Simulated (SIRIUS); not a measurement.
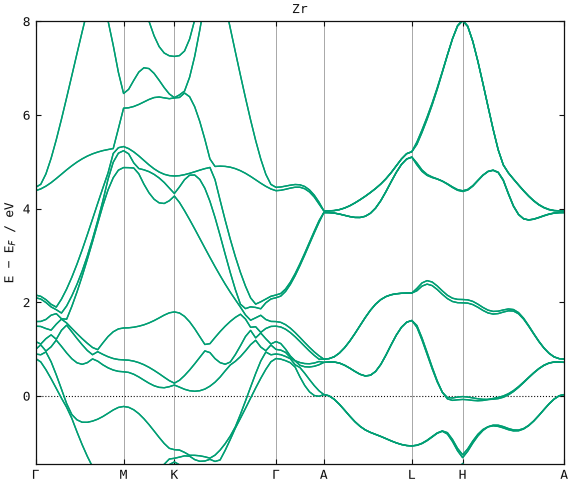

Band structure. Energies are counted from the Fermi level. The path runs straight from each named point to the next.

> Which Bravais lattice do the labels of the path belong to?

A hexagonal (primitive) lattice: the path Γ–M–K–Γ–A–L–H–A runs through the special points of its Brillouin zone.

System: hcp Zr, space group P6_3/mmc, 2 atoms in the cell.

```cif
data_structure
_symmetry_space_group_name_H-M 'P6_3/mmc'
_symmetry_Int_Tables_number 194
_cell_length_a 3.2320
_cell_length_b 3.2320
_cell_length_c 5.1470
_cell_angle_alpha 90.000
_cell_angle_beta 90.000
_cell_angle_gamma 120.000
_cell_volume 46.56
loop_
_atom_site_label
_atom_site_type_symbol
_atom_site_symmetry_multiplicity
_atom_site_Wyckoff_symbol
_atom_site_fract_x
_atom_site_fract_y
_atom_site_fract_z
_atom_site_occupancy
Zr1 Zr 2 c 0.66667 0.33333 0.75000 1
```

Computed with SIRIUS 7.12.0: PBE, all-electron FP-LAPW, spin-orbit coupling, no magnetisation, 9×9×5 k mesh, Fermi-Dirac smearing of 0.05 eV.

> Is there a gap at the Fermi level?

A metal: bands cross the Fermi level along this path.

The k mesh is thin for a metal, so its Fermi level is uncertain. Bands are joined in order of energy, so crossings between the computed points show as kinks or gaps.

Cost: the PBE band structure with spin-orbit coupling behind this (2 atoms in its input) took 50 s (wall time) on one thread of AMD EPYC 9R45 (Zen 5). The host was shared with other jobs, which can slow a run.
